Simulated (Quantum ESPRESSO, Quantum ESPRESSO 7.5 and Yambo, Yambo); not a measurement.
**A GW chain in Yambo: PbI2 (P-3m1)**

Wanted: ground state, empty states, screening and self-energy for PbI2 (P-3m1).

Method: PBE and many-body steps on it, plane waves, in Quantum ESPRESSO 7.5 and Yambo 5.3.0.

## 1. Starting point

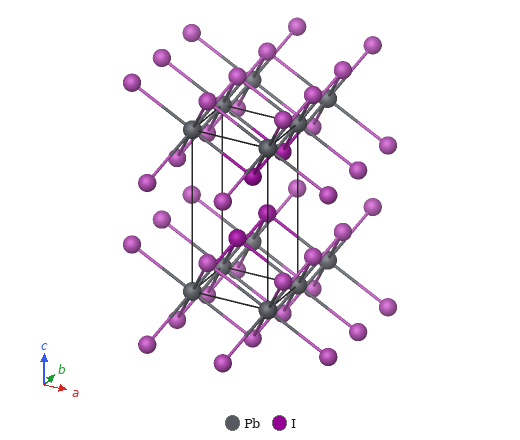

The starting structure, seen slightly off an axis (lead dark grey, iodine purple). 1×2×1 cells are drawn. Some periodic images of atoms are drawn too.

The cell and positions come from the Crystallography Open Database and are kept as given unless a step says otherwise. Spin-orbit coupling is left out unless a step names it.

## 2. Ground state

This step: Quantum ESPRESSO 7.5; DFT, PBE, plane waves, norm-conserving pseudopotentials.

The ground-state density comes first.

The input, pw.in:

```
&control
  calculation = 'scf'
  prefix = 'x'
  outdir = 'o'
  pseudo_dir = 'pseudo'
/
&system
  ibrav = 0
  nat = 3
  ntyp = 2
  ecutwfc = 76.0
  nbnd = 41
  force_symmorphic = .true.
/
&electrons
  conv_thr = 1e-10
  electron_maxstep = 80
  mixing_beta = 0.5
/
ATOMIC_SPECIES
  Pb 207.2 Pb.upf
  I 126.9 I.upf
CELL_PARAMETERS angstrom
  4.5550000000 0.0000000000 0.0000000000
  -2.2775000000 3.9447457142 0.0000000000
  0.0000000000 0.0000000000 6.9770000000
ATOMIC_POSITIONS crystal
  Pb 0.0000000000 0.0000000000 0.0000000000
  I 0.3333333333 0.6666666667 0.2650000000
  I 0.6666666667 0.3333333333 0.7350000000
K_POINTS automatic
  6 6 4 0 0 0
```

Command:

```sh
$ OMP_NUM_THREADS=1 mpirun -n 4 pw.x -nk 4 -in pw.in > pw.out
```

The log of the run:

```text
Program PWSCF v.7.5 starts

     This program is part of the open-source Quantum ESPRESSO suite
     for quantum simulation of materials; please cite
         "P. Giannozzi et al., J. Phys.:Condens. Matter 21 395502 (2009);
         "P. Giannozzi et al., J. Phys.:Condens. Matter 29 465901 (2017);
         "P. Giannozzi et al., J. Chem. Phys. 152 154105 (2020);
     in publications or presentations arising from this work. More details at
     Message from routine setup:
     using ibrav=0 with symmetry is DISCOURAGED, use correct ibrav instead

     G-vector sticks info

     bravais-lattice index     =            0
     lattice parameter (alat)  =       8.6077  a.u.
     unit-cell volume          =     846.0046 (a.u.)^3
     number of atoms/cell      =            3
     number of atomic types    =            2
     number of electrons       =        72.00
     number of Kohn-Sham states=           41
     kinetic-energy cutoff     =      76.0000  Ry
     charge density cutoff     =     304.0000  Ry
     scf convergence threshold =      1.0E-10
     mixing beta               =       0.5000
     number of iterations used =            8  plain     mixing
     Exchange-correlation= PBE
                           (   1   4   3   4   0   0   0)

     celldm(1)=   8.607702  celldm(2)=   0.000000  celldm(3)=   0.000000
     celldm(4)=   0.000000  celldm(5)=   0.000000  celldm(6)=   0.000000

     crystal axes: (cart. coord. in units of alat)
               a(1) = (   1.000000   0.000000   0.000000 )
               a(2) = (  -0.500000   0.866025   0.000000 )
               a(3) = (   0.000000   0.000000   1.531723 )

     reciprocal axes: (cart. coord. in units 2 pi/alat)
               b(1) = (  1.000000  0.577350 -0.000000 )
               b(2) = (  0.000000  1.154701  0.000000 )
               b(3) = (  0.000000 -0.000000  0.652859 )
     Pseudo is Norm-conserving + core correction, Zval = 22.0
     Generated using ONCVPSP code by D. R. Hamann
     Using radial grid of 1692 points,  7 beta functions with:
     Pseudo is Norm-conserving + core correction, Zval = 25.0
     Generated using ONCVPSP code by D. R. Hamann
     Using radial grid of 1188 points,  8 beta functions with:
     Pb               22.00   207.20000     Pb( 1.00)
     I                25.00   126.90000     I ( 1.00)

     12 Sym. Ops., with inversion, found

   Cartesian axes

     site n.     atom                  positions (alat units)
         1        Pb     tau(   1) = (   0.0000000   0.0000000   0.0000000  )
         2        I      tau(   2) = (  -0.0000000   0.5773503   0.4059067  )
         3        I      tau(   3) = (   0.5000000   0.2886751   1.1258167  )

     number of k points=    24
                       cart. coord. in units 2pi/alat
        k(    1) = (   0.0000000   0.0000000   0.0000000), wk =   0.0138889
        k(    2) = (   0.0000000   0.0000000   0.1632148), wk =   0.0277778
        k(    3) = (   0.0000000   0.0000000  -0.3264297), wk =   0.0138889
        k(    4) = (   0.0000000   0.1924501   0.0000000), wk =   0.0833333
        k(    5) = (   0.0000000   0.1924501   0.1632148), wk =   0.0833333
        k(    6) = (   0.0000000   0.1924501  -0.3264297), wk =   0.0833333
        k(    7) = (   0.0000000   0.3849002   0.0000000), wk =   0.0833333
        k(    8) = (   0.0000000   0.3849002   0.1632148), wk =   0.0833333
        k(    9) = (   0.0000000   0.3849002  -0.3264297), wk =   0.0833333
        k(   10) = (   0.0000000  -0.5773503   0.0000000), wk =   0.0416667
     [... 12 further rows ...]
        k(   23) = (   0.0000000   0.3849002  -0.1632148), wk =   0.0833333
        k(   24) = (  -0.1666667   0.4811252  -0.1632148), wk =   0.1666667

     Dense  grid:    75703 G-vectors     FFT dimensions: (  48,  48,  75)

     Initial potential from superposition of free atoms

     starting charge      71.9977, renormalised to      72.0000
     Starting wfcs are   39 randomized atomic wfcs +    2 random wfcs

     per-process dynamical memory:    89.2 Mb

     Self-consistent Calculation

     iteration #  1     ecut=    76.00 Ry     beta= 0.50

     Threshold (ethr) on eigenvalues was too large:
     Diagonalizing with lowered threshold

     total energy              =   -1670.36624984 Ry
     estimated scf accuracy    <       0.05476175 Ry

     iteration #  2     ecut=    76.00 Ry     beta= 0.50

     total energy              =   -1670.37632818 Ry
     estimated scf accuracy    <       0.01730383 Ry

     iteration #  3     ecut=    76.00 Ry     beta= 0.50

     total energy              =   -1670.38030833 Ry
     estimated scf accuracy    <       0.00177203 Ry

     iteration #  4     ecut=    76.00 Ry     beta= 0.50

     total energy              =   -1670.38059802 Ry
     estimated scf accuracy    <       0.00011758 Ry

     iteration #  5     ecut=    76.00 Ry     beta= 0.50

     total energy              =   -1670.38061312 Ry
     estimated scf accuracy    <       0.00001085 Ry

     iteration #  6     ecut=    76.00 Ry     beta= 0.50

     total energy              =   -1670.38061520 Ry
     estimated scf accuracy    <       0.00000041 Ry

     iteration #  7     ecut=    76.00 Ry     beta= 0.50

     total energy              =   -1670.38061534 Ry
     estimated scf accuracy    <       0.00000009 Ry

     iteration #  8     ecut=    76.00 Ry     beta= 0.50

     total energy              =   -1670.38061537 Ry
     estimated scf accuracy    <          4.3E-09 Ry

     iteration #  9     ecut=    76.00 Ry     beta= 0.50

     total energy              =   -1670.38061537 Ry
     estimated scf accuracy    <          1.1E-09 Ry

     iteration # 10     ecut=    76.00 Ry     beta= 0.50

     End of self-consistent calculation

          k = 0.0000 0.0000 0.0000 (  9463 PWs)   bands (ev):

  -168.0786-168.0785-132.5121-114.9381-114.9380-114.9363-114.9363-114.9363
  -114.9363 -74.2017 -74.1993 -74.1993 -37.3416 -37.3416 -37.3338 -37.3299
   -37.3299 -37.3241 -37.3241 -37.3240 -37.3240 -37.3223  -9.6075  -9.6075
    -9.5930  -9.5852  -9.5852  -5.7207  -4.9765  -0.3858   5.3592   5.4891
     5.4891   5.5794   5.5794   5.8011   8.9823   9.8799   9.8799  12.9263
    14.0297

          k = 0.0000 0.0000 0.1632 (  9415 PWs)   bands (ev):

  -168.0785-168.0785-132.5121-114.9381-114.9379-114.9362-114.9362-114.9362
  -114.9362 -74.2017 -74.1993 -74.1993 -37.3345 -37.3345 -37.3238 -37.3225
   -37.3225 -37.3206 -37.3206 -37.3159 -37.3159 -37.3094  -9.6075  -9.6075
    -9.5930  -9.5852  -9.5852  -5.6532  -5.0747  -0.2900   4.8909   5.4000
     5.4000   5.6897   5.6897   6.2481   8.8619   9.7855   9.7855  13.0511
    13.8558

          k = 0.0000 0.0000-0.3264 (  9468 PWs)   bands (ev):

  -168.0786-168.0785-132.5121-114.9381-114.9380-114.9363-114.9363-114.9362
  -114.9362 -74.2017 -74.1993 -74.1993 -37.3373 -37.3373 -37.3341 -37.3328
   -37.3271 -37.3271 -37.3270 -37.3270 -37.3229 -37.3229  -9.6075  -9.6075
    -9.5930  -9.5852  -9.5852  -5.5537  -5.2046  -0.1917   4.6097   5.3544
     5.3544   5.7571   5.7571   6.5136   8.7378   9.6950   9.6950  12.9550
    13.8827

          k = 0.0000 0.1925 0.0000 (  9437 PWs)   bands (ev):

     [... further k-points ...]

     highest occupied, lowest unoccupied level (ev):     6.5136    8.7378

!    total energy              =   -1670.38061537 Ry
     estimated scf accuracy    <          7.2E-11 Ry

     The total energy is the sum of the following terms:
     one-electron contribution =   -1341.17836698 Ry
     hartree contribution      =     625.75253156 Ry
     xc contribution           =    -226.58692143 Ry
     ewald contribution        =    -728.36785852 Ry

     convergence has been achieved in  10 iterations

     XML data file, charge density, pseudopotentials, collected wavefunctions

=------------------------------------------------------------------------------=
   JOB DONE.
=------------------------------------------------------------------------------=
```

Elapsed: 35 s, on 4 MPI ranks of Arm Neoverse V2, shared host; peak memory 0.6 GiB.

This step gave:

* total energy: -22726.6861 eV
* gap: 2.224 eV
* k of the valence top: 0, 0, -0.5
* k of the conduction bottom: 0, 0, -0.5
* least direct gap: 2.224 eV

The gap is direct, at (0.000, 0.000, -0.500).

## 3. Bands along the symmetry lines

Levels along a band path, at the cheap level, show where the edges lie and whether the meshes to come will hold them.

The input, pw.in:

```
&control
  calculation = 'bands'
  prefix = 'x'
  outdir = 'o'
  pseudo_dir = 'pseudo'
/
&system
  ibrav = 0
  nat = 3
  ntyp = 2
  ecutwfc = 76.0
  nbnd = 42
  force_symmorphic = .true.
/
&electrons
  conv_thr = 1e-9
  electron_maxstep = 80
  diago_full_acc = .true.
  diago_thr_init = 5e-6
/
ATOMIC_SPECIES
  Pb 207.2 Pb.upf
  I 126.9 I.upf
CELL_PARAMETERS angstrom
  4.5550000000 0.0000000000 0.0000000000
  -2.2775000000 3.9447457142 0.0000000000
  0.0000000000 0.0000000000 6.9770000000
ATOMIC_POSITIONS crystal
  Pb 0.0000000000 0.0000000000 0.0000000000
  I 0.3333333333 0.6666666667 0.2650000000
  I 0.6666666667 0.3333333333 0.7350000000
K_POINTS crystal
  75
  0.00000000 0.00000000 0.00000000 1
  0.06250000 0.00000000 0.00000000 1
  0.12500000 0.00000000 0.00000000 1
  0.18750000 0.00000000 0.00000000 1
  0.25000000 0.00000000 0.00000000 1
  0.31250000 0.00000000 0.00000000 1
  0.37500000 0.00000000 0.00000000 1
  0.43750000 0.00000000 0.00000000 1
  0.50000000 0.00000000 0.00000000 1
  0.47916667 0.04166667 0.00000000 1
  0.45833333 0.08333333 0.00000000 1
  0.43750000 0.12500000 0.00000000 1
  0.41666666 0.16666666 0.00000000 1
  0.39583333 0.20833333 0.00000000 1
  0.37500000 0.25000000 0.00000000 1
  0.35416666 0.29166666 0.00000000 1
  0.33333333 0.33333333 0.00000000 1
  0.29166666 0.29166666 0.00000000 1
  0.25000000 0.25000000 0.00000000 1
  0.20833333 0.20833333 0.00000000 1
  0.16666666 0.16666666 0.00000000 1
  0.12500000 0.12500000 0.00000000 1
  0.08333333 0.08333333 0.00000000 1
  0.04166667 0.04166667 0.00000000 1
  0.00000000 0.00000000 0.00000000 1
  0.00000000 0.00000000 0.06250000 1
  0.00000000 0.00000000 0.12500000 1
  0.00000000 0.00000000 0.18750000 1
  0.00000000 0.00000000 0.25000000 1
  0.00000000 0.00000000 0.31250000 1
  0.00000000 0.00000000 0.37500000 1
  0.00000000 0.00000000 0.43750000 1
  0.00000000 0.00000000 0.50000000 1
  0.06250000 0.00000000 0.50000000 1
  0.12500000 0.00000000 0.50000000 1
  0.18750000 0.00000000 0.50000000 1
  0.25000000 0.00000000 0.50000000 1
  0.31250000 0.00000000 0.50000000 1
  0.37500000 0.00000000 0.50000000 1
  0.43750000 0.00000000 0.50000000 1
  0.50000000 0.00000000 0.50000000 1
  0.47916667 0.04166667 0.50000000 1
  0.45833333 0.08333333 0.50000000 1
  0.43750000 0.12500000 0.50000000 1
  0.41666666 0.16666666 0.50000000 1
  0.39583333 0.20833333 0.50000000 1
  0.37500000 0.25000000 0.50000000 1
  0.35416666 0.29166666 0.50000000 1
  0.33333333 0.33333333 0.50000000 1
  0.29166666 0.29166666 0.50000000 1
  0.25000000 0.25000000 0.50000000 1
  0.20833333 0.20833333 0.50000000 1
  0.16666666 0.16666666 0.50000000 1
  0.12500000 0.12500000 0.50000000 1
  0.08333333 0.08333333 0.50000000 1
  0.04166667 0.04166667 0.50000000 1
  0.00000000 0.00000000 0.50000000 1
  0.50000000 0.00000000 0.50000000 1
  0.50000000 0.00000000 0.43750000 1
  0.50000000 0.00000000 0.37500000 1
  0.50000000 0.00000000 0.31250000 1
  0.50000000 0.00000000 0.25000000 1
  0.50000000 0.00000000 0.18750000 1
  0.50000000 0.00000000 0.12500000 1
  0.50000000 0.00000000 0.06250000 1
  0.50000000 -0.00000000 0.00000000 1
  0.33333333 0.33333333 0.50000000 1
  0.33333333 0.33333333 0.43750000 1
  0.33333333 0.33333333 0.37500000 1
  0.33333333 0.33333333 0.31250000 1
  0.33333333 0.33333333 0.25000000 1
  0.33333333 0.33333333 0.18750000 1
  0.33333333 0.33333333 0.12500000 1
  0.33333333 0.33333333 0.06250000 1
  0.33333333 0.33333333 0.00000000 1
```

The log of the run:

```text
[banner, memory and clock lines left out]
Program PWSCF v.7.5 starts

     Atomic positions and unit cell read from directory:
     o/x.save/

     Message from routine setup:
     using ibrav=0 with symmetry is DISCOURAGED, use correct ibrav instead

     G-vector sticks info

     bravais-lattice index     =            0
     lattice parameter (alat)  =       8.6077  a.u.
     unit-cell volume          =     846.0046 (a.u.)^3
     number of atoms/cell      =            3
     number of atomic types    =            2
     number of electrons       =        72.00
     number of Kohn-Sham states=           42
     kinetic-energy cutoff     =      76.0000  Ry
     charge density cutoff     =     304.0000  Ry
     Exchange-correlation= PBE
                           (   1   4   3   4   0   0   0)

     celldm(1)=   8.607702  celldm(2)=   0.000000  celldm(3)=   0.000000
     celldm(4)=   0.000000  celldm(5)=   0.000000  celldm(6)=   0.000000

     crystal axes: (cart. coord. in units of alat)
               a(1) = (   1.000000   0.000000   0.000000 )
               a(2) = (  -0.500000   0.866025   0.000000 )
               a(3) = (   0.000000   0.000000   1.531723 )

     reciprocal axes: (cart. coord. in units 2 pi/alat)
               b(1) = (  1.000000  0.577350 -0.000000 )
               b(2) = (  0.000000  1.154701  0.000000 )
               b(3) = (  0.000000 -0.000000  0.652859 )
     Pseudo is Norm-conserving + core correction, Zval = 22.0
     Generated using ONCVPSP code by D. R. Hamann
     Using radial grid of 1692 points,  7 beta functions with:
     Pseudo is Norm-conserving + core correction, Zval = 25.0
     Generated using ONCVPSP code by D. R. Hamann
     Using radial grid of 1188 points,  8 beta functions with:
     Pb               22.00   207.20000     Pb( 1.00)
     I                25.00   126.90000     I ( 1.00)

     12 Sym. Ops., with inversion, found

   Cartesian axes

     site n.     atom                  positions (alat units)
         1        Pb     tau(   1) = (   0.0000000   0.0000000   0.0000000  )
         2        I      tau(   2) = (  -0.0000000   0.5773503   0.4059067  )
         3        I      tau(   3) = (   0.5000000   0.2886751   1.1258167  )

     number of k points=    75
                       cart. coord. in units 2pi/alat
        k(    1) = (   0.0000000   0.0000000   0.0000000), wk =   0.0266667
        k(    2) = (   0.0625000   0.0360844   0.0000000), wk =   0.0266667
        k(    3) = (   0.1250000   0.0721688   0.0000000), wk =   0.0266667
[...]
[... 63 further rows ...]
        k(   74) = (   0.3333333   0.5773503   0.0408037), wk =   0.0266667
        k(   75) = (   0.3333333   0.5773503   0.0000000), wk =   0.0266667

     Dense  grid:    75703 G-vectors     FFT dimensions: (  48,  48,  75)

     The potential is recalculated from file :
     o/x.save/charge-density

     Starting wfcs are   39 randomized atomic wfcs +    3 random wfcs

     Band Structure Calculation

     End of band structure calculation

          k = 0.0000 0.0000 0.0000 (  9463 PWs)   bands (ev):

  -168.0786-168.0785-132.5121-114.9381-114.9380-114.9363-114.9363-114.9362
  -114.9362 -74.2017 -74.1993 -74.1993 -37.3416 -37.3416 -37.3338 -37.3299
   -37.3299 -37.3241 -37.3241 -37.3240 -37.3240 -37.3223  -9.6075  -9.6075
    -9.5930  -9.5851  -9.5851  -5.7207  -4.9765  -0.3858   5.3592   5.4891
[...]
14.0297  14.3924

          k = 0.0625 0.0361 0.0000 (  9447 PWs)   bands (ev):

  -168.0785-168.0785-132.5121-114.9381-114.9380-114.9362-114.9362-114.9362
[...]
13.8231  13.9960

          k = 0.1250 0.0722 0.0000 (  9447 PWs)   bands (ev):

  -168.0785-168.0785-132.5121-114.9381-114.9379-114.9363-114.9363-114.9362
[...]
13.5986  13.8341

[...]
k = 0.3333 0.5774 0.0408 (  9498 PWs)   bands (ev):

  -168.0786-168.0786-132.5121-114.9380-114.9380-114.9363-114.9363-114.9363
[...]
13.7290  13.7290

          k = 0.3333 0.5774 0.0000 (  9492 PWs)   bands (ev):

  -168.0786-168.0786-132.5121-114.9380-114.9380-114.9363-114.9363-114.9363
[...]
-9.5819  -9.5819  -9.5796  -4.9003  -4.9003  -0.9865   3.9904   3.9904
     4.1929   4.8950   4.8950   5.8202  10.8289  10.8289  11.1086  12.9528
    13.7088  13.7088

     XML data file, pseudopotentials, collected wavefunctions
```

The job ended after 24 s (4 MPI ranks; peak memory 0.43 GiB; 95 s of CPU time).

Numbers from this step:

```yaml
gap: 2.224 eV
k_of_the_valence_top: 0, 0, 0.5
k_of_the_conduction_bottom: 0, 0, 0.5
least_direct_gap: 2.224 eV
```

The gap is 2.224 eV, as in the run before at this level.

Electronic bands along the path, in eV, zero at the top of the highest filled band:

```
    point  band 33  band 34  band 35  band 36  band 37  band 38  band 39  band 40
        Γ    -1.02    -0.93    -0.93    -0.71     2.47     3.37     3.37     6.41
        M    -2.09    -1.57    -0.78    -0.38     2.88     3.71     4.75     5.10
        K    -2.32    -1.62    -1.62    -0.69     4.32     4.32     4.59     6.44
        Γ    -1.02    -0.93    -0.93    -0.71     2.47     3.37     3.37     6.41
        A    -1.16    -0.76    -0.76     0.00     2.22     3.18     3.18     6.44
        L    -1.73    -1.34    -1.14    -0.66     3.25     3.76     4.16     5.83
        H    -2.67    -0.77    -0.77    -0.09     3.38     3.38     4.18     7.08
        A    -1.16    -0.76    -0.76     0.00     2.22     3.18     3.18     6.44
jump to L    -1.73    -1.34    -1.14    -0.66     3.25     3.76     4.16     5.83
        M    -2.09    -1.57    -0.78    -0.38     2.88     3.71     4.75     5.10
jump to H    -2.67    -0.77    -0.77    -0.09     3.38     3.38     4.18     7.08
        K    -2.32    -1.62    -1.62    -0.69     4.32     4.32     4.59     6.44
```

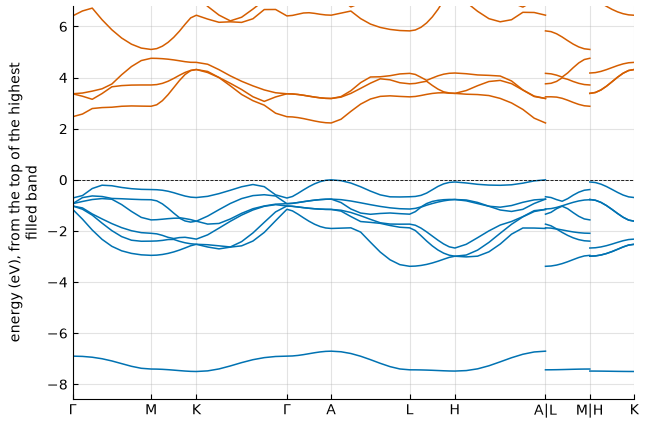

Electronic bands along the path; lines of filled and empty bands in two colours.

[end of part 1 of 3]

[Paths, hosts, dates, memory and timing lines, banners, echoed tables and standing remarks are left out of the program output.]

[Logs are printed without paths, hosts, clocks, repeated set-up lines and the standing remarks that a program may print on its own settings, such as how far it seeks lower states.]

[Runs of the session that timed out or met a known fault of the program may be left out.]

[Hosts, paths, dates, database ids (printed as entryN), source tags and the programs' standing remarks are cut or masked in the printed files.]
